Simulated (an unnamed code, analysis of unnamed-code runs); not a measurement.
**Charge state 0 of V_H (site 1) in BeH2 (Ibam)**

Wanted: the geometry of V_H (site 1) at charge 0 in BeH2 (Ibam), and the states that it brings. We take a cell of 72 host atoms with 1 H taken out.

Main program and level: unnamed code; plane-wave PAW DFT, PBEsol; relaxation and single points of a defect supercell.

### 1. Set-up

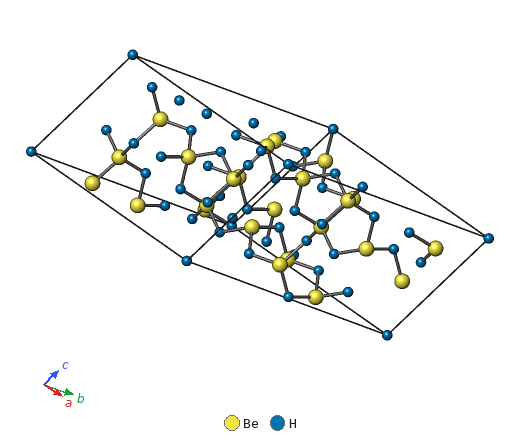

Start, viewed slightly off an axis; beryllium yellow, hydrogen blue. Bonds to atoms that aren't drawn are left out. Some periodic images of atoms are drawn too.

The cell holds 71 atoms: 24 Be and 47 H. Cell: a = 11.555 Å, b = 8.530 Å, c = 9.625 Å, α = 78.8°, β = 46.4°, γ = 54.8°. It derives from BeH2 (space group Ibam). Nearest the centre at fractional (0.751, 0.403, 0.338): Be12 at 1.43 Å, Be4 at 1.44 Å, H32 at 2.13 Å, H39 at 2.32 Å, H52 at 2.33 Å, H48 at 2.38 Å, H68 at 2.41 Å, H60 at 2.48 Å.

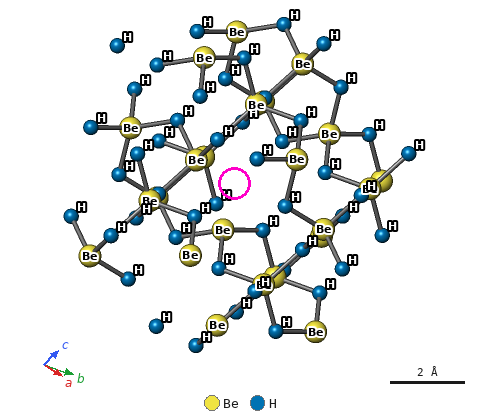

The atoms within 5 Å of the centre. A ring marks the centre wherever it is empty. Bonds to atoms that aren't drawn are left out.

The host's dielectric constants go in as inputs: (3.63, 3.74, 3.59) for the electrons alone, (4.37, 5.16, 5.26) with the ions, from a response run on this crystal (DFPT, PBEsol) at that run's own cell.

The cell's shortest repeat is 8.0 Å.

The total moment is held at 1 μB.

### 2. Geometry, PBEsol

Each atom starts 0.03 Å or so off its site in a random direction. Forces are taken at the zone centre alone. The electron count is odd, so at least one spin is unpaired; this run locks the moment at 1 μB.

Input file q0_M1.relax_smeared/input.yaml:

```yaml
crystal:
  lattice:
    - [0.0, 8.75735955, 7.53777216]
    - [3.99332615, 0.0, 7.53777216]
    - [3.99332615, 8.75735955, 0.0]
  atoms:
    - { symbol: Be, position: [0.125, 0.625, 0.375] }
    - { symbol: Be, position: [0.375, 0.875, 0.625] }
    - { symbol: Be, position: [0.625, 0.125, 0.875] }
    - { symbol: Be, position: [0.875, 0.375, 0.125] }
    - { symbol: Be, position: [0.125, 0.625, 0.875] }
    - { symbol: Be, position: [0.375, 0.875, 0.125] }
    - { symbol: Be, position: [0.625, 0.125, 0.375] }
    - { symbol: Be, position: [0.875, 0.375, 0.625] }
    - { symbol: Be, position: [0.02468412, 0.47531588, 0.64340939] }
    - { symbol: Be, position: [0.27468412, 0.72531588, 0.89340939] }
    - { symbol: Be, position: [0.52468412, 0.97531588, 0.14340939] }
    - { symbol: Be, position: [0.77468412, 0.22531588, 0.39340939] }
    - { symbol: Be, position: [0.14340939, 0.35659061, 0.02468412] }
    - { symbol: Be, position: [0.39340939, 0.60659061, 0.27468412] }
    - { symbol: Be, position: [0.64340939, 0.85659061, 0.52468412] }
    - { symbol: Be, position: [0.89340939, 0.10659061, 0.77468412] }
    - { symbol: Be, position: [0.10659061, 0.89340939, 0.22531588] }
    - { symbol: Be, position: [0.35659061, 0.14340939, 0.47531588] }
    - { symbol: Be, position: [0.60659061, 0.39340939, 0.72531588] }
    - { symbol: Be, position: [0.85659061, 0.64340939, 0.97531588] }
    - { symbol: Be, position: [0.22531588, 0.77468412, 0.60659061] }
    - { symbol: Be, position: [0.47531588, 0.02468412, 0.85659061] }
    - { symbol: Be, position: [0.72531588, 0.27468412, 0.10659061] }
    - { symbol: Be, position: [0.97531588, 0.52468412, 0.35659061] }
    - { symbol: H, position: [0.16190418, 0.99209117, 0.24854513] }
    - { symbol: H, position: [0.41190418, 0.24209117, 0.49854513] }
    - { symbol: H, position: [0.66190418, 0.49209117, 0.74854513] }
    - { symbol: H, position: [0.91190418, 0.74209117, 0.99854513] }
    - { symbol: H, position: [0.00790883, 0.83809582, 0.40254049] }
    - { symbol: H, position: [0.25790883, 0.08809582, 0.65254049] }
    - { symbol: H, position: [0.50790883, 0.33809582, 0.90254049] }
    - { symbol: H, position: [0.75790883, 0.58809582, 0.15254049] }
    - { symbol: H, position: [0.24854513, 0.59745951, 0.66190418] }
    - { symbol: H, position: [0.49854513, 0.84745951, 0.91190418] }
    - { symbol: H, position: [0.74854513, 0.09745951, 0.16190418] }
    - { symbol: H, position: [0.99854513, 0.34745951, 0.41190418] }
    - { symbol: H, position: [0.09745951, 0.74854513, 0.99209117] }
    - { symbol: H, position: [0.34745951, 0.99854513, 0.24209117] }
    - { symbol: H, position: [0.59745951, 0.24854513, 0.49209117] }
    - { symbol: H, position: [0.84745951, 0.49854513, 0.74209117] }
    - { symbol: H, position: [0.21958051, 0.78041949, 0.46069034] }
    - { symbol: H, position: [0.46958051, 0.03041949, 0.71069034] }
    - { symbol: H, position: [0.71958051, 0.28041949, 0.96069034] }
    - { symbol: H, position: [0.96958051, 0.53041949, 0.21069034] }
    - { symbol: H, position: [0.21069034, 0.28930966, 0.46958051] }
    - { symbol: H, position: [0.46069034, 0.53930966, 0.71958051] }
    - { symbol: H, position: [0.71069034, 0.78930966, 0.96958051] }
    - { symbol: H, position: [0.96069034, 0.03930966, 0.21958051] }
    - { symbol: H, position: [0.03041949, 0.46958051, 0.78930966] }
    - { symbol: H, position: [0.28041949, 0.71958051, 0.03930966] }
    - { symbol: H, position: [0.53041949, 0.96958051, 0.28930966] }
    - { symbol: H, position: [0.78041949, 0.21958051, 0.53930966] }
    - { symbol: H, position: [0.03930966, 0.96069034, 0.78041949] }
    - { symbol: H, position: [0.28930966, 0.21069034, 0.03041949] }
    - { symbol: H, position: [0.53930966, 0.46069034, 0.28041949] }
    - { symbol: H, position: [0.78930966, 0.71069034, 0.53041949] }
    - { symbol: H, position: [0.15254049, 0.50145487, 0.25790883] }
    - { symbol: H, position: [0.40254049, 0.75145487, 0.50790883] }
    - { symbol: H, position: [0.65254049, 0.00145487, 0.75790883] }
    - { symbol: H, position: [0.90254049, 0.25145487, 0.00790883] }
    - { symbol: H, position: [0.00145487, 0.65254049, 0.58809582] }
    - { symbol: H, position: [0.25145487, 0.90254049, 0.83809582] }
    - { symbol: H, position: [0.50145487, 0.15254049, 0.08809582] }
    - { symbol: H, position: [0.75145487, 0.40254049, 0.33809582] }
    - { symbol: H, position: [0.24209117, 0.41190418, 0.84745951] }
    - { symbol: H, position: [0.49209117, 0.66190418, 0.09745951] }
    - { symbol: H, position: [0.74209117, 0.91190418, 0.34745951] }
    - { symbol: H, position: [0.99209117, 0.16190418, 0.59745951] }
    - { symbol: H, position: [0.08809582, 0.25790883, 0.00145487] }
    - { symbol: H, position: [0.33809582, 0.50790883, 0.25145487] }
    - { symbol: H, position: [0.58809582, 0.75790883, 0.50145487] }
    - { symbol: H, position: [0.83809582, 0.00790883, 0.75145487] }
  supercell: [1, 1, 1]
  defects: [{ vacancy: 63 }]
basis:
  ecutwfc: 420
  xc_grid: 2
hamiltonian:
  xc: pbesol
kpoints:
  mp_grid: { grid: [1, 1, 1] }
magnetization:
  spin_polarized: true
  initial_magnetization: 1
  spin_locking: { lock_magnetization: hard }
scf:
  occupations: { method: fermi_dirac, width: 0.01 }
  max_iter: 60
output:
  forces: true
  charged_corrections: { epsilon: [3.63, 3.74, 3.59], static_epsilon: [4.37, 5.16, 5.26] }
relax:
  f_tol: 0.01
  max_steps: 80
  random_displacement: { amplitude: 0.03, seed: 8 }
checkpoint:
  write: "../q0_M1.relax_smeared.run"
  compress: false
  write_wavefunctions: true
  write_every: 100000
```

The run is started by

```bash
dft run input.yaml --threads 4 --pin off --max-ram 7536MiB --backend cpu --events-out ev --progress --plain --runs-dir out
```

Numbers of over 12 decimals in the logs are rounded to 6 here.

What it wrote:

```text
[... repeated set-up lines and file paths are left out, and long positions are rounded to six places ...]
Engine: dft, x86_64-unknown-linux-gnu
Pseudopotentials: kind: paw
Pseudopotential: Be, paw, valence charge 2, recommended cutoff 420 eV (normal), Be.paw
Pseudopotential: H, paw, valence charge 1, recommended cutoff 420 eV (normal), H.paw
Functional definition: PBEsol
  exchange = pbesol_x
  correlation = pbesol_c
Crystal: 71 atoms, lattice volume = 527.207 Å³
Basis set: ecut = 420 eV, 10305 PW (Γ), exchange–correlation on 160×120×144 points (8 copies of the dense FFT grid, shifted against one another)
Bands: 119, of which v1, the nominal top of the filled ones, is band 48 counted from 1 (47 counted from 0)
Symmetry: 1 space group operations
k-points: 1
Non-local potential: Be, projectors of the file, l = 0: 2, l = 1: 2, l = 2: 1
Non-local potential: H, projectors of the file, l = 0: 2, l = 1: 1
PAW form: soft (Blöchl's): semilocal exchange-correlation on the pseudo side does not see the compensation charge
PAW frozen core: Be, regenerated for the run's functional, and the local potential with it (the file was generated under x = pbe(κ = 0.804, μ = 0.219515), c = pbe(β = 0.066725))
PAW one-centre angular grid: Be, 110 points (default); XC on 64 Gauss nodes
PAW one-centre angular grid: H, 110 points (default); XC on 64 Gauss nodes
Initial density: superposition of atomic densities (chi_scale 0.1, normalization cell, long waves kept (reshape's long-wave potential 0.02 eV rms))
Starting moments: Σ|m| = 1 μB on 71 of 71 sites
Initial wavefunctions: pseudopotential atomic-orbital guess
Functional: x = pbesol(κ = 0.804, μ = 0.123457), c = pbesol(β = 0.046)
SCF iter   1: F=—  HF=-2914.713391 eV  |F-HF|=—  |Δ(HF+E_count)|=         —  Δρ=4.39e-2 (↑4.25e-2 ↓4.39e-2)  dr2=3.38e1  dr2_m=9.76e-2  M=1.000 μB ∫|m|=1.018 μB  β_m=0.30  ethr=3.10e-3  ⟨swp⟩=7.0  Hψ=1434  notcnv=0  defer=38
preconditioner: auto → Resta (q_TF=auto, 2.050 Å⁻¹)  ε∞=2.6  [insulator: Δε(μ)=1.596 eV  Ē_g=12.327 eV  σ=0.010 eV  W_gap=1.00  n_scr=78 (ndim 8)  ℏωp=15.8 eV  f_vac=0.000  D(μ)=0.00/eV (n_scr^D=0)  ε∞_Penn≈2.6]
spin=Collinear: Resta preconditioning applied to the charge; magnetization (m = ρ↑ − ρ↓) channel mixes plain (no charge-response kernel on spin).
SCF iter   2: F=—  HF=-2908.869876 eV  |F-HF|=—  |Δ(HF+E_count)|=    5.84e0  Δρ=3.05e-2 (↑2.95e-2 ↓3.05e-2)  dr2=1.70e1  dr2_m=5.67e-2  M=1.000 μB ∫|m|=1.018 μB  β_m=0.65  ethr=3.10e-3  ⟨swp⟩=3.0  Hψ=367  notcnv=0  defer=115
SCF iter   3: F=—  HF=-2903.186727 eV  |F-HF|=—  |Δ(HF+E_count)|=    5.68e0  Δρ=2.19e-3 (↑2.19e-3 ↓2.08e-3)  dr2=6.06e-2  dr2_m=4.40e-4  M=1.000 μB ∫|m|=1.057 μB  β_m=0.82  ethr=3.10e-3  ⟨swp⟩=2.0  Hψ=292  notcnv=0  defer=121
SCF iter   4: F=—  HF=-2903.234277 eV  |F-HF|=—  |Δ(HF+E_count)|=   4.76e-2  Δρ=4.63e-4 (↑4.63e-4 ↓4.46e-4)  dr2=5.17e-3  dr2_m=2.67e-5  M=1.000 μB ∫|m|=1.063 μB  β_m=0.91  ethr=6.37e-5  ⟨swp⟩=2.5  Hψ=362  notcnv=0  defer=134
SCF iter   5: F=—  HF=-2903.240308 eV  |F-HF|=—  |Δ(HF+E_count)|=   6.03e-3  Δρ=6.66e-5 (↑6.45e-5 ↓6.66e-5)  dr2=1.19e-4  dr2_m=6.50e-7  M=1.000 μB ∫|m|=1.065 μB  β_m=0.91  ethr=5.44e-6  ⟨swp⟩=2.0  Hψ=208  notcnv=0  defer=134
SCF iter   6: F=—  HF=-2903.240483 eV  |F-HF|=—  |Δ(HF+E_count)|=   1.76e-4  Δρ=1.75e-5 (↑1.72e-5 ↓1.75e-5)  dr2=6.79e-6  dr2_m=7.39e-8  M=1.000 μB ∫|m|=1.065 μB  β_m=0.95  ethr=1.25e-7  ⟨swp⟩=2.0  Hψ=200  notcnv=0  defer=134
SCF iter   7: F=-2903.240497 eV  HF=-2903.240496 eV  |F-HF|=1.67e-7  |Δ(HF+E_count)|=   1.29e-5  Δρ=2.76e-6 (↑2.64e-6 ↓2.76e-6)  dr2=1.77e-7  dr2_m=1.47e-9  M=1.000 μB ∫|m|=1.065 μB  ethr=2.63e-9  ⟨swp⟩=4.0  Hψ=438  notcnv=0
SCF 1 converged in 7 iterations: F = -2903.240497 eV  dr2 = 1.77e-7
  greatest PAW one-centre occupation: 0.384 electrons in one spin orbital (limit 2), on the Be atom at site 3 (counted from 0), in its partial waves of l = 0
relax step   1: F+E_penalty+E_count = -2903.24049653 eV  Δ(F+E_penalty+E_count) = +0.000e0 eV  max|allowed force component| = 6.505e-1 eV/Å  Δτ_max = 0.0000 Å  (7 SCF iters, dr2 threshold 2.50e-6 eV, accepted)
[... the SCF cycles and remarks between the steps are left out from here to the last step ...]
relax step   2: F+E_penalty+E_count = -2903.53721894 eV  Δ(F+E_penalty+E_count) = -2.967e-1 eV  max|allowed force component| = 2.635e-1 eV/Å  Δτ_max = 0.0721 Å  (5 SCF iters, dr2 threshold 2.64e-5 eV, accepted)
relax step   3: F+E_penalty+E_count = -2903.61010354 eV  Δ(F+E_penalty+E_count) = -7.288e-2 eV  max|allowed force component| = 3.041e-2 eV/Å  Δτ_max = 0.1890 Å  (6 SCF iters, dr2 threshold 4.34e-6 eV, accepted)
relax step   4: F+E_penalty+E_count = -2903.61240112 eV  Δ(F+E_penalty+E_count) = -2.298e-3 eV  max|allowed force component| = 2.554e-2 eV/Å  Δτ_max = 0.0528 Å  (6 SCF iters, accepted)
SCF iter   1: F=—  HF=-2903.613550 eV  |F-HF|=—  |Δ(HF+E_count)|=         —  Δρ=4.42e-4 (↑4.13e-4 ↓4.42e-4)  dr2=2.39e-3  dr2_m=1.20e-5  M=1.000 μB ∫|m|=1.071 μB  β_m=0.30  ethr=2.85e-5  ⟨swp⟩=5.5  Hψ=670  notcnv=0  defer=135
SCF iter   2: F=—  HF=-2903.613272 eV  |F-HF|=—  |Δ(HF+E_count)|=   2.78e-4  Δρ=3.15e-4 (↑2.93e-4 ↓3.15e-4)  dr2=1.20e-3  dr2_m=7.19e-6  M=1.000 μB ∫|m|=1.072 μB  β_m=0.65  ethr=2.52e-6  ⟨swp⟩=1.0  Hψ=274  notcnv=0  defer=135
SCF iter   3: F=—  HF=-2903.613004 eV  |F-HF|=—  |Δ(HF+E_count)|=   2.68e-4  Δρ=1.18e-5 (↑1.18e-5 ↓9.20e-6)  dr2=1.86e-6  dr2_m=1.54e-7  M=1.000 μB ∫|m|=1.072 μB  β_m=0.73  ethr=1.27e-6  ⟨swp⟩=2.5  Hψ=186  notcnv=0  defer=135
SCF iter   4: F=—  HF=-2903.613057 eV  |F-HF|=—  |Δ(HF+E_count)|=   5.30e-5  Δρ=3.86e-6 (↑3.86e-6 ↓3.21e-6)  dr2=1.65e-7  dr2_m=2.04e-8  M=1.000 μB ∫|m|=1.072 μB  β_m=0.86  ethr=1.05e-10  ⟨swp⟩=4.0  Hψ=519  notcnv=0
iter 5 did not close the SCF: its close was put off for a magnetic moment that had not settled (scf_convergence_deferred on its scf_iter line)
SCF iter   5: F=-2903.613057 eV  HF=-2903.613057 eV  |F-HF|=5.29e-9  |Δ(HF+E_count)|=   1.64e-7  Δρ=5.76e-7 (↑5.35e-7 ↓5.76e-7)  dr2=5.52e-9  dr2_m=5.68e-10  M=1.000 μB ∫|m|=1.072 μB  β_m=0.92  ethr=1.05e-10  ⟨swp⟩=3.0  Hψ=436  notcnv=0
SCF iter   6: F=-2903.613057 eV  HF=-2903.613057 eV  |F-HF|=2.34e-10  |Δ(HF+E_count)|=   6.81e-9  Δρ=1.21e-7 (↑1.21e-7 ↓9.74e-8)  dr2=2.66e-10  dr2_m=1.89e-11  M=1.000 μB ∫|m|=1.072 μB  ethr=5.81e-12  ⟨swp⟩=1.0  Hψ=444  notcnv=0
SCF 5 converged in 6 iterations: F = -2903.613057 eV  dr2 = 2.66e-10
relax step   5: F+E_penalty+E_count = -2903.61305719 eV  Δ(F+E_penalty+E_count) = -6.561e-4 eV  max|allowed force component| = 5.249e-3 eV/Å  Δτ_max = 0.0162 Å  (6 SCF iters, accepted)
NSCF: frozen V_eff on 1 k-points
the band table was solved once a step of the walk had ended and its energy, with any forces and stress, was formed, with the checks that follow a solve (1343 applications of the Hamiltonian). They found nothing against the state; [...]
SCF converged after 6 iterations
Stability checked in part: among states of this total moment the steps that led to this state did not find it unstable. No probe was made; neither looks for a lower state of another moment (fixed_total_moment; see scf.lower_state_search)
Magnetization: 1.0000 μB (48.0000 up, 47.0000 down)
Absolute magnetization: 1.0726 μB (∫|ρ↑−ρ↓|, with the PAW one-centre terms)
Spin contamination: 0.0025 ħ² per cell (⟨S²⟩ above its minimum at these occupations)
Per-site moments (μB) at R_I (Å): [(0.00131939, 0.590586), (0.000302825, 0.590904), (0.00018037, 0.589914), [... 68 left out ...]
Free energy (F): -2903.613057 eV
Harris-Foulkes:  -2903.613057 eV  (|F-HF|=2.34e-10)
Internal energy: -2903.613057 eV  (E = F + TS)
E sigma→0 (E₀):  -2903.613057 eV
Fermi energy:    2.019805 (↑ 2.636880, ↓ 0.853313) eV
--- Per-component energies (eV) ---
  E_band       = -329.854969
  E_kinetic    = 1127.601137
  E_local      = -1026.868768  (includes V_loc(G=0)·N_el)
  E_nonlocal   = 183.742877
  E_hartree    = 237.230930
  E_xc         = -874.460263
  E_vxc        = -1024.780305  (∫ρ·V_xc dr)
  E_paw        = -1398.077110  (= ΣΔE_a)
  E_vpaw       = -63.950552  (= ΣTr[D̂ρ^β])
  E_aug_tail   = -0.061221  (compensation charges beyond the density's cutoff)
  E_ewald      = -1152.949392
  E_core_change = 0.228752  (= ΣΔE_core)
  E_smearing   = -0.000000  (= −TS)
  E_closure    = 0.000000  (closes the sum)
  Σ components = -2903.613057   (vs F -2903.613057, Δ=0.00e0)
--- Forces (eV/Å), atoms counted from 1 ---
  atom   1  Be    -0.00033210    -0.00109063     0.00068368
  atom   2  Be     0.00197883     0.00022651     0.00140906
  [... 1 atom left out ...]
  atom   4  Be     0.00150663     0.00524894    -0.00346612
  [... 7 atoms left out ...]
  atom  12  Be     0.00397447    -0.00331119     0.00215783
  [... 19 atoms left out ...]
  atom  32  H     -0.00163731     0.00100592    -0.00070052
  [... 6 atoms left out ...]
  atom  39  H     -0.00063586     0.00136619    -0.00480052
  [... 6 atoms left out ...]
  atom  46  H      0.00142886     0.00211132    -0.00078866
  [... 1 atom left out ...]
  atom  48  H      0.00109468    -0.00009758    -0.00061407
  [... 3 atoms left out ...]
  atom  52  H      0.00028238     0.00096370    -0.00019353
  [... 7 atoms left out ...]
  atom  60  H     -0.00104818    -0.00009034     0.00229822
  [... 7 atoms left out ...]
  atom  68  H     -0.00231504    -0.00224818     0.00351902
  [... 1 atom left out ...]
  atom  70  H     -0.00101090     0.00013874     0.00123673
  [... 1 atom left out ...]
  max |Σ_I F_I| component: 4.28e-6 eV/Å
--- Band table (eV) ---
  k-point 0 ↑: bands = ["-8.1269", "-6.7192", "-6.6070", "-6.5652", [... 111 left out ...] "12.3430", "12.3635", "12.4029", "12.4865"]
  k-point 0 ↓: bands = ["-8.0988", "-6.6957", "-6.5893", "-6.5375", [... 111 left out ...] "12.3862", "12.3914", "12.4554", "12.5875"]
--- Relaxed structure (5 steps of the walk, 5 accepted, 0 SCFs on fresh bases) ---
  F+E_penalty+E_count = -2903.61305719 eV   max|allowed force component| = 5.249e-3 eV/Å
  atoms:
    - { symbol: Be, position: [0.126018, 0.624094, 0.375742] }
    - { symbol: Be, position: [0.375249, 0.873225, 0.625636] }
    [... 1 atom left out ...]
    - { symbol: Be, position: [0.877621, 0.370154, 0.116486] }
    [... 7 atoms left out ...]
    - { symbol: Be, position: [0.781366, 0.218253, 0.382832] }
    [... 19 atoms left out ...]
    - { symbol: H, position: [0.759867, 0.585634, 0.157862] }
    [... 6 atoms left out ...]
    - { symbol: H, position: [0.600661, 0.242817, 0.496012] }
    [... 6 atoms left out ...]
    - { symbol: H, position: [0.463930, 0.542525, 0.713780] }
    [... 1 atom left out ...]
    - { symbol: H, position: [0.967505, 0.035083, 0.213006] }
    [... 3 atoms left out ...]
    - { symbol: H, position: [0.792067, 0.241143, 0.516436] }
    [... 7 atoms left out ...]
    - { symbol: H, position: [0.905151, 0.258042, -0.009156] }
    [... 7 atoms left out ...]
    - { symbol: H, position: [0.082882, 0.251931, 0.017017] }
    [... 1 atom left out ...]
    - { symbol: H, position: [0.587528, 0.755578, 0.505167] }
    [... 1 atom left out ...]
```

Wall time 8.8 s (4 threads of AMD EPYC 9R45, shared host); peak memory 0.93 GiB.

Relaxation path:

```tsv
step	energy less that of the first step (eV)	largest force component (eV/Å)
1	0.0000	0.6505
2	-0.2967	0.2635
3	-0.3696	0.0304
4	-0.3719	0.0255
5	-0.3726	0.0052
```

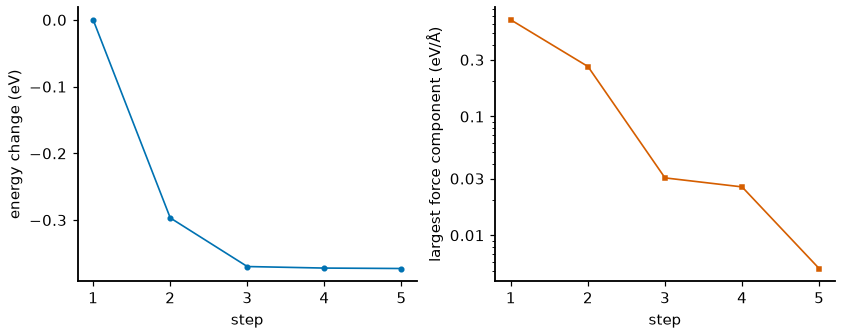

Energy and largest force along the relaxation.

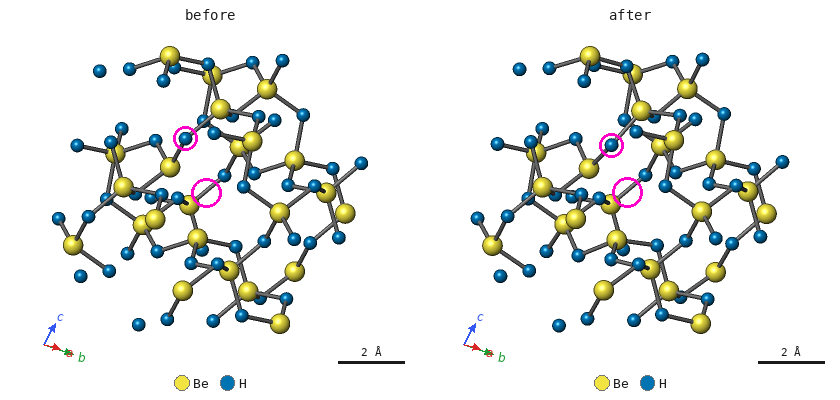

Before and after: the atoms that start within 5 Å of the centre. H52, which moves most, is ringed if it is among them. A ring with no atom in it marks the empty centre. Bonds to atoms that aren't drawn are left out.

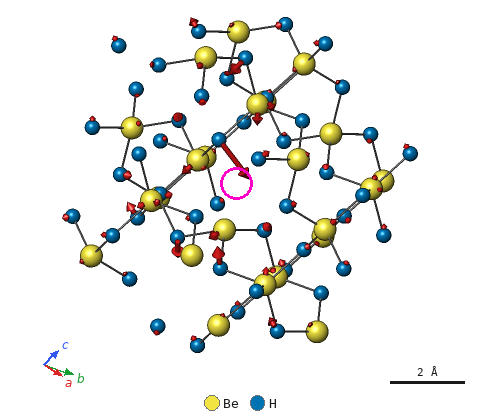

Displacements in the relaxation from the typed sites near the centre, exaggerated, the mean shift taken out; the longest in the cell stands for 0.27 Å. A ring marks the centre wherever it is empty. Bonds to atoms that aren't drawn are left out.

The atoms that moved most (Å, from the sites as typed, ahead of the random displacement, the mean shift of all atoms taken out):

```tsv
atom	dx	dy	dz	length
H52	-0.002	-0.100	0.252	0.271
H60	-0.038	-0.128	0.071	0.151
H68	0.042	0.089	-0.083	0.129
H31	-0.088	-0.087	0.008	0.124
H43	0.008	0.026	-0.076	0.081
Be19	-0.042	-0.039	0.051	0.077
Be12	-0.067	-0.035	-0.001	0.076
Be4	-0.050	-0.053	-0.015	0.074
```

The largest force component ends at 0.0052 eV/Å, within the tolerance of 0.01 eV/Å. The energy fell by 0.37 eV, counted from the randomly displaced start.

Neighbours of the ideal centre at the end:

```tsv
atom	distance (Å)
Be12	1.446
Be4	1.492
H32	2.085
H52	2.124
H68	2.327
H39	2.341
H48	2.410
H46	2.464
H70	2.519
```

[end of part 1 of 2]

[Logs are printed without paths, hosts, clocks, repeated set-up lines and the standing remarks that a program may print on its own settings, such as how far it seeks lower states.]

[Hosts, paths, dates, database ids (printed as entryN), source tags and the programs' standing remarks are cut or masked in the printed files.]

[A defect's name tells the site on which it was built; relaxed atoms can leave that site.]

[For some hosts the program warned that the k-mesh of the response run may be too coarse for force constants and the static dielectric constant; such warnings are not shown here.]
